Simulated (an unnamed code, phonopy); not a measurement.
# WC (Qusongite): optical frequency at Gamma without the LO-TO term, mode 4 against V/V0, fitted and tested on a withheld row

System: WC (Qusongite), 1 W and 1 C in the cell, space group P-6m2. Cell as run: a = 2.884, b = 2.884, c = 2.813 Å, angles 90.0, 90.0, 120.0°, 2 atoms. From the study “Grüneisen parameters and expansion of WC (Qusongite, P-6m2)”.

Method: DFT LDA, scalar-relativistic, plane waves, PAW; PAW set soft_1 (unnamed code). Settings shared by all rows: cutoff 420 eV. The q-mesh is coarse, and the expansion can converge slowly with it.

The table, with one value held back:

```tsv
V/V0	optical frequency at Gamma without the LO-TO term, mode 4 (cm⁻¹)
0.97	642.0
0.985	621.5
1	601.3
1.015	?
1.03	562.0
1.05	536.4
```

Choose a law, fit it, and give the withheld optical frequency at Gamma without the LO-TO term, mode 4 (V/V0 = 1.015).

**Law.** A mode with a constant Grüneisen parameter γ obeys ln ω = const − γ ln V, a straight line in u = ln(V/1.015). In symbols, ln ω = c0 + c1 u, with optical frequency at Gamma without the LO-TO term, mode 4 in cm⁻¹.

**Fit.** Least squares on 5 rows: the means are -0.0083334 for u and 6.38244 for ln ω; the sums about the means are Sxx = 0.00419557 and Sxy = -0.00951783. So c1 = Sxy/Sxx = -2.2685 and c0 = 6.38244 − c1 × (-0.0083334) = 6.36354.

```tsv
V/V0	u	ln ω	computed	fit	computed − fit
0.97	-0.045348	6.4646	642.0	643.17	-1.17
0.985	-0.030002	6.4321	621.5	621.17	0.33
1	-0.014889	6.3991	601.3	600.23	1.07
1.03	0.01467	6.3315	562.0	561.30	0.70
1.05	0.033902	6.2849	536.4	537.34	-0.94
```

The slope gives γ = −c1 = 2.27: the frequency falls as the cell expands.

**Prediction.** At V/V0 = 1.015, u = 0, the fit gives ln ω = 6.3635, so the law predicts 580.30 cm⁻¹. The computed value is 581.5 cm⁻¹, 1.20 above the prediction (0.2 % of it). The row lies between fitted rows, so this is an interpolation.

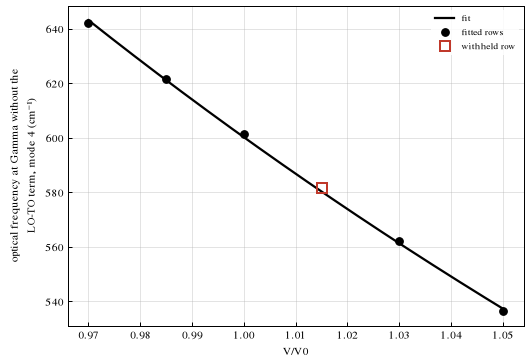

The rows, the fitted law and the withheld row.

Measured cost of this study's runs, whether or not they are used above (unnamed code, LDA, WC, 2 atoms, cutoff 420 eV), all on 1 × NVIDIA GB200 (shared by up to 2 runs) with 18 threads of Arm Neoverse V2, shared host:

| run | k-mesh | q-mesh | runs | wall time |
| --- | --- | --- | --- | --- |
| SCF | 9×9×6 | – | 1 | 0.81 s |
| cell relaxation | 9×9×8 | – | 1 | 2.9 s |
| cell relaxation | 18×18×14 | – | 1 | 3.6 s |
| cell relaxation | 18×18×16 | – | 6 | 3.8 to 5.4 s each |
| DFPT phonons | 18×18×16 | 3×3×4 | 6 | 6.5 to 7.1 s each |

[Logs are printed without paths, hosts, clocks, repeated set-up lines and the standing remarks that a program may print on its own settings, such as how far it seeks lower states.]

[Hosts, paths, dates, database ids (printed as entryN), source tags and the programs' standing remarks are cut or masked in the printed files.]

[A step with changed settings may run another functional than the one named; its input shows which.]
